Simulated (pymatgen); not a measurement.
# X-ray and neutron powder patterns of Cd₂PbO₄

Cd₂PbO₄ (space group Pbam, No. 55), with a = 5.706 Å, b = 9.975 Å and c = 3.322 Å (computed by DFT). The two patterns below are simulations from the same structure, for Cu Kα radiation (1.5418 Å) and neutrons of 1.622 Å (without magnetic scattering). The axis Q = 4π sin θ/λ doesn’t depend on the wavelength, so lines of the same planes stand at the same place.

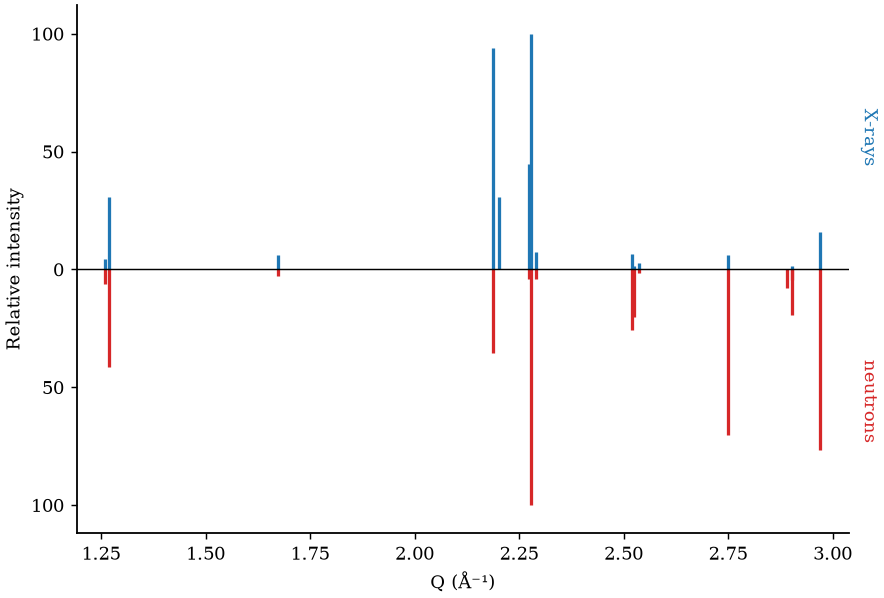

(111), at d = 2.759 Å, is the strongest line with both in the range shown. (140) goes from 6 % with X-rays to 70 % with neutrons. (130) goes from 94 % with X-rays to 35 % with neutrons. X-rays scatter from electrons, so Pb with 82 of them outweighs O with 8, and the atoms' scattering falls off towards high Q. Neutrons scatter from nuclei, without such a fall-off, and with scattering lengths that have nothing to do with the number of electrons: 9.4 fm for Pb, 4.9 fm for Cd and 5.8 fm for O. Both patterns are scaled to their strongest line in the range shown; lines under about 1 % are missing. The structure is taken as given: this run doesn't tell whether it is the form that the compound takes at room conditions.

Measured cost of the runs behind these results (pymatgen, Cd2PbO4), all on 1 thread of Arm Neoverse V1, shared host:

| run | wall time |
| --- | --- |
| X-ray powder pattern | 1.4 s |
| neutron powder pattern | 1.4 s |
